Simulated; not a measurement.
DyCd: single-point calculation (part 1 of 2)

The run: single-point calculation of DyCd (Pm-3m, 2 atoms in the cell). Method and program: DFT, PBE, all-electron LAPW, scalar-relativistic, spin-polarised.

The structure derives from a Materials Project entry. It belongs to a series of runs on one base structure; here: collinear moments without spin-orbit coupling, LAPW. Figures and captions count atoms from 1; the log counts them from 0 in places.

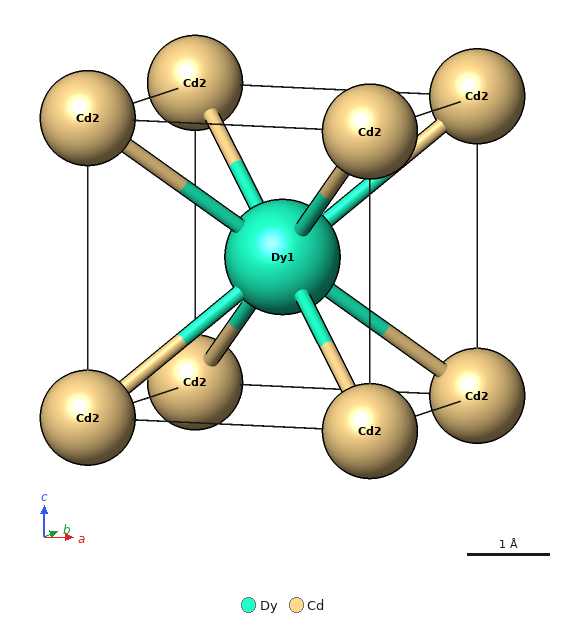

Figure 1. The structure as given in the input (ball-and-stick view of the cell of the calculation, seen slightly off an axis; atoms are numbered from 1 in the order of the input). Near neighbours in the crystal (not all of them lie inside the picture): Dy has 8 Cd at 3.22 Å; Cd has 8 Dy at 3.22 Å.

**The input**
```yaml
crystal:
  lattice:
    - [3.72296663, 0.0, 0.0]
    - [0.0, 3.72296663, 0.0]
    - [0.0, 0.0, 3.72296663]
  atoms:
    - { symbol: Dy, position: [0.5, 0.5, 0.5], spin: 4.6 }
    - { symbol: Cd, position: [0.0, 0.0, 0.0] }
magnetization:
  spin_polarized: true
kpoints:
  mp_grid: { grid: [8, 8, 8] }
scf:
  occupations: { method: fermi_dirac, width: 0.05 }
  convergence: { dr2_threshold: 1.0e-09 }
hamiltonian:
  xc: pbe
  pseudopotentials: { kind: all_electron, lapw: { basis_error: 0.00025 } }
output:
  eigenvalues: false
checkpoint:
  write: state
  compress: false
  write_every: 100000
```

Hardware: 3 threads of Arm Neoverse V1, 24 GiB of memory available, shared host.

Command:
```bash
dft run input.yaml --threads 3 --pin off --max-ram 6144MiB --backend cpu --events-out ev --progress --plain --runs-dir out
```

**Log**
```
Warning: where this run starts from atoms, the 4f shell of Dy (site 0, from 0) starts with a moment of 5.00 μB, by Hund's first rule and in the place of the 4.60 μB that the deck gives it, the electrons of either spin spread evenly over its orbitals. The first iterations hold it so, then one of them chooses the order of the orbitals in the run's own bands; that SCF has its whole band count from the start. To start from spheres of the given moment, with no order chosen, type scf.initial_density.shell_occupations: []
settings of this run that can trade accuracy for cost: output.eigenvalues: false. Do not mix this run's numbers with those of runs without the same settings; the input reference describes each key
LAPW: plane waves up to 7.685 Å⁻¹, error target 2.5e-4 eV per atom; small_component_spin mean_spin; Cd in spheres of 1.579 Å, 20 of its electrons in bands, Dirac shells []; Dy in spheres of 1.645 Å, 36 of its electrons in bands, Dirac shells [] (how accurate: hamiltonian.pseudopotentials.lapw.basis_error, Limitations)
Engine: dft, aarch64-unknown-linux-gnu
Pseudopotentials: kind: all_electron
Pseudopotential: Dy, LAPW, valence charge 36, lapw/all_electron/scalar/gaussian/Dy, Koelling and Harmon's equation, gaussian nucleus
Pseudopotential: Cd, LAPW, valence charge 20, lapw/all_electron/scalar/gaussian/Cd, Koelling and Harmon's equation, gaussian nucleus
Functional definition: PBE
  parameter kappa = 0.804
  parameter beta = 0.06672455060314922
  exchange = pbe_x(kappa = kappa, mu = beta*pi^2/3)
  correlation = pbe_c(beta = beta)
Crystal: 2 atoms, lattice volume = 51.602 Å³
Basis set: ecut = 225.04182228361816 eV, 389 PW (Γ), exchange–correlation at level 2
Bands: 37, of which v1, the nominal top of the filled ones, is band 28 counted from 1 (27 counted from 0)
Symmetry: 48 space group operations
Space group: Pm-3m (ITA 221), of the structure as read, at distance tolerance 3.7e-5 Å
Magnetic group: BNS 221.92 (UNI 1594), of the structure as read, at distance tolerance 3.7e-5 Å
k-points: 35 of 512
Non-local potential: Dy, projectors of the file, none
Non-local potential: Cd, projectors of the file, none
Initial density: superposition of atomic densities (chi_scale 0.1, normalization cell, long waves kept (reshape's long-wave potential 0.00 eV rms))
Initial wavefunctions: plane waves of lowest kinetic energy (no species holds an atomic orbital)
Functional: x = pbe(κ = 0.804, μ = 0.2195149727645171), c = pbe(β = 0.06672455060314922)
iter 1 solved again at ethr=7.29e-3 eV; its pass at ethr=1.00e-1 eV (dr2=4.08e0 eV) is discarded
SCF iter   1: F=—  HF=-483031.215963 eV  |F-HF|=—  |Δ(HF+E_count)|=         —  Δρ=5.67e-3 (↑5.67e-3 ↓5.59e-3)  dr2=6.41e-2  dr2_m=7.09e-4  M=5.045 μB ∫|m|=5.049 μB  β_m=0.30  ethr=7.29e-3  ⟨swp⟩=2.0  Hψ=15626  notcnv=0
preconditioner: auto → Kerker (q_TF=auto, 2.766 Å⁻¹)  [metal: Δε(μ)=0.002 eV  Ē_g=11.746 eV  σ=0.050 eV  W_gap=0.01  n_scr=18 (ndim 8)  ℏωp=28.3 eV  f_vac=0.000  D(μ)=28.33/eV (n_scr^D=846)]
spin=Collinear: Kerker preconditioning applied to the charge; magnetization (m = ρ↑ − ρ↓) channel mixes plain (no charge-response kernel on spin).
SCF iter   2: F=—  HF=-483029.233186 eV  |F-HF|=—  |Δ(HF+E_count)|=    1.98e0  Δρ=4.07e-3 (↑4.07e-3 ↓3.97e-3)  dr2=3.38e-2  dr2_m=3.17e-4  M=5.065 μB ∫|m|=5.070 μB  β_m=0.32  ethr=1.14e-4  ⟨swp⟩=2.2  Hψ=8143  notcnv=0  defer=1
SCF iter   3: F=—  HF=-483029.463060 eV  |F-HF|=—  |Δ(HF+E_count)|=   2.30e-1  Δρ=3.29e-3 (↑3.29e-3 ↓2.86e-3)  dr2=2.12e-2  dr2_m=2.44e-4  M=5.031 μB ∫|m|=5.036 μB  β_m=0.43  ethr=6.04e-5  ⟨swp⟩=2.0  Hψ=7622  notcnv=0
SCF iter   4: F=—  HF=-483029.162911 eV  |F-HF|=—  |Δ(HF+E_count)|=   3.00e-1  Δρ=2.61e-3 (↑2.61e-3 ↓1.97e-3)  dr2=1.25e-2  dr2_m=3.68e-4  M=4.991 μB ∫|m|=4.998 μB  β_m=0.71  ethr=3.78e-5  ⟨swp⟩=2.0  Hψ=7624  notcnv=0
SCF iter   5: F=—  HF=-483029.097676 eV  |F-HF|=—  |Δ(HF+E_count)|=   6.52e-2  Δρ=1.87e-3 (↑1.87e-3 ↓1.42e-3)  dr2=3.98e-3  dr2_m=6.01e-4  M=4.931 μB ∫|m|=4.938 μB  β_m=0.19  ethr=2.22e-5  ⟨swp⟩=2.0  Hψ=7452  notcnv=0
SCF iter   6: F=—  HF=-483028.819292 eV  |F-HF|=—  |Δ(HF+E_count)|=         —  Δρ=2.04e-3 (↑1.62e-3 ↓2.04e-3)  dr2=4.05e-3  dr2_m=5.59e-4  M=4.915 μB ∫|m|=4.917 μB  β_m=0.86  ethr=7.11e-6  ⟨swp⟩=2.1  Hψ=7633  notcnv=0
Mixer restart at iter 6: flushing history
SCF iter   7: F=—  HF=-483028.998822 eV  |F-HF|=—  |Δ(HF+E_count)|=         —  Δρ=1.13e-2 (↑4.99e-3 ↓1.13e-2)  dr2=8.35e-2  dr2_m=2.65e-2  M=4.433 μB ∫|m|=4.437 μB  β_m=0.86  ethr=7.11e-6  ⟨swp⟩=3.0  Hψ=8388  notcnv=0
Mixer restart at iter 7: flushing history
SCF iter   8: F=—  HF=-483029.481441 eV  |F-HF|=—  |Δ(HF+E_count)|=         —  Δρ=6.82e-3 (↑4.05e-3 ↓6.82e-3)  dr2=1.25e-1  dr2_m=1.52e-3  M=4.608 μB ∫|m|=4.613 μB  β_m=0.86  ethr=7.11e-6  ⟨swp⟩=3.9  Hψ=9685  notcnv=0
Mixer restart at iter 8: flushing history
SCF iter   9: F=—  HF=-483036.488807 eV  |F-HF|=—  |Δ(HF+E_count)|=    7.01e0  Δρ=1.70e-2 (↑8.93e-3 ↓1.70e-2)  dr2=7.37e-1  dr2_m=1.43e-2  M=4.236 μB ∫|m|=4.241 μB  β_m=0.55  ethr=7.11e-6  ⟨swp⟩=3.9  Hψ=9844  notcnv=0  recentre
SCF iter  10: F=—  HF=-483028.918211 eV  |F-HF|=—  |Δ(HF+E_count)|=    7.57e0  Δρ=1.96e-3 (↑1.28e-3 ↓1.96e-3)  dr2=1.54e-3  dr2_m=1.09e-3  M=4.608 μB ∫|m|=4.612 μB  β_m=0.41  ethr=7.11e-6  ⟨swp⟩=3.8  Hψ=9698  notcnv=0
SCF iter  11: F=—  HF=-483028.923856 eV  |F-HF|=—  |Δ(HF+E_count)|=   5.64e-3  Δρ=1.63e-3 (↑1.08e-3 ↓1.63e-3)  dr2=1.10e-3  dr2_m=7.47e-4  M=4.611 μB ∫|m|=4.615 μB  β_m=0.06  ethr=2.76e-6  ⟨swp⟩=3.0  Hψ=7931  notcnv=0
SCF iter  12: F=—  HF=-483028.927841 eV  |F-HF|=—  |Δ(HF+E_count)|=   3.99e-3  Δρ=1.05e-3 (↑6.90e-4 ↓1.05e-3)  dr2=9.05e-4  dr2_m=2.33e-4  M=4.612 μB ∫|m|=4.615 μB  β_m=0.44  ethr=1.96e-6  ⟨swp⟩=3.0  Hψ=7938  notcnv=0
SCF iter  13: F=—  HF=-483028.973007 eV  |F-HF|=—  |Δ(HF+E_count)|=         —  Δρ=8.96e-4 (↑4.19e-4 ↓8.96e-4)  dr2=8.40e-4  dr2_m=1.39e-4  M=4.636 μB ∫|m|=4.640 μB  β_m=0.65  ethr=1.62e-6  ⟨swp⟩=3.0  Hψ=7962  notcnv=0
the basis was enlarged: its passes take 18.5 MiB over the memory plan, 3 of 3 planned eigensolver slots
SCF iter  14: F=—  HF=-483028.993422 eV  |F-HF|=—  |Δ(HF+E_count)|=   2.04e-2  Δρ=4.14e-4 (↑1.83e-4 ↓4.14e-4)  dr2=3.54e-4  dr2_m=1.53e-5  M=4.671 μB ∫|m|=4.675 μB  β_m=0.64  ethr=1.50e-6  ⟨swp⟩=3.0  Hψ=7958  notcnv=0
SCF iter  15: F=—  HF=-483028.996645 eV  |F-HF|=—  |Δ(HF+E_count)|=   3.22e-3  Δρ=3.50e-4 (↑1.75e-4 ↓3.50e-4)  dr2=3.10e-4  dr2_m=8.99e-6  M=4.683 μB ∫|m|=4.687 μB  β_m=0.82  ethr=6.32e-7  ⟨swp⟩=3.0  Hψ=7815  notcnv=0
SCF iter  16: F=—  HF=-483028.999048 eV  |F-HF|=—  |Δ(HF+E_count)|=   2.40e-3  Δρ=2.32e-4 (↑1.26e-4 ↓2.32e-4)  dr2=1.16e-4  dr2_m=5.21e-6  M=4.700 μB ∫|m|=4.703 μB  β_m=0.75  ethr=5.54e-7  ⟨swp⟩=2.6  Hψ=7614  notcnv=0
SCF iter  17: F=—  HF=-483028.999172 eV  |F-HF|=—  |Δ(HF+E_count)|=   1.24e-4  Δρ=9.08e-5 (↑9.08e-5 ↓6.61e-5)  dr2=1.65e-5  dr2_m=4.90e-7  M=4.719 μB ∫|m|=4.722 μB  β_m=0.88  ethr=2.07e-7  ⟨swp⟩=3.0  Hψ=7931  notcnv=0
SCF iter  18: F=—  HF=-483028.999366 eV  |F-HF|=—  |Δ(HF+E_count)|=   1.94e-4  Δρ=5.48e-5 (↑5.48e-5 ↓3.86e-5)  dr2=5.75e-6  dr2_m=3.39e-7  M=4.716 μB ∫|m|=4.720 μB  β_m=0.94  ethr=2.94e-8  ⟨swp⟩=3.0  Hψ=7787  notcnv=0
iter 19 solved again at ethr=7.03e-10 eV; its pass at ethr=1.03e-8 eV (dr2=3.93e-7 eV) is discarded
SCF iter  19: F=—  HF=-483028.999450 eV  |F-HF|=—  |Δ(HF+E_count)|=   8.35e-5  Δρ=1.58e-5 (↑1.58e-5 ↓9.49e-6)  dr2=3.93e-7  dr2_m=4.54e-8  M=4.712 μB ∫|m|=4.716 μB  β_m=0.97  ethr=7.03e-10  ⟨swp⟩=2.0  Hψ=12929  notcnv=0
SCF iter  20: F=—  HF=-483028.999455 eV  |F-HF|=—  |Δ(HF+E_count)|=   5.63e-6  Δρ=5.55e-6 (↑5.28e-6 ↓5.55e-6)  dr2=1.27e-7  dr2_m=7.36e-10  M=4.711 μB ∫|m|=4.715 μB  β_m=0.98  ethr=7.02e-10  ⟨swp⟩=3.0  Hψ=7915  notcnv=0
SCF iter  21: F=—  HF=-483028.999455 eV  |F-HF|=—  |Δ(HF+E_count)|=   9.45e-8  Δρ=3.23e-6 (↑1.59e-6 ↓3.23e-6)  dr2=9.09e-9  dr2_m=1.55e-9  M=4.711 μB ∫|m|=4.715 μB  β_m=0.98  ethr=2.27e-10  ⟨swp⟩=2.9  Hψ=7711  notcnv=0
SCF iter  22: F=—  HF=-483028.999455 eV  |F-HF|=—  |Δ(HF+E_count)|=   2.04e-7  Δρ=1.59e-6 (↑8.76e-7 ↓1.59e-6)  dr2=2.44e-9  dr2_m=3.69e-10  M=4.711 μB ∫|m|=4.715 μB  β_m=0.99  ethr=1.62e-11  ⟨swp⟩=3.0  Hψ=7962  notcnv=0
SCF iter  23: F=—  HF=-483028.999455 eV  |F-HF|=—  |Δ(HF+E_count)|=   4.58e-8  Δρ=2.42e-7 (↑1.93e-7 ↓2.42e-7)  dr2=1.36e-10  dr2_m=3.15e-12  M=4.711 μB ∫|m|=4.715 μB  β_m=0.87  ethr=7.30e-12 (applied; sched 4.36e-12)  ⟨swp⟩=3.0  Hψ=7828  notcnv=0
SCF iter  24: F=-483028.999455 eV  HF=-483028.999455 eV  |F-HF|=0.00e0  |Δ(HF+E_count)|=   1.11e-9  Δρ=9.22e-8 (↑7.90e-8 ↓9.22e-8)  dr2=2.28e-11  dr2_m=3.22e-13  M=4.711 μB ∫|m|=4.715 μB  ethr=6.81e-12 (applied; sched 1.00e-12)  ⟨swp⟩=2.0  Hψ=7537  notcnv=0
SCF 1 converged in 24 iterations: F = -483028.999455 eV  dr2 = 2.28e-11
Symmetry: 12 space group operations
k-points: 65 of 512
iter 1 solved again at ethr=7.29e-3 eV; its pass at ethr=1.00e-1 eV (dr2=4.08e0 eV) is discarded
```

The run behind this (2 atoms in its input) took 2.1 min of wall time on 3 threads of Arm Neoverse V1. The machine was shared, so the time is rough. The program was a development build.
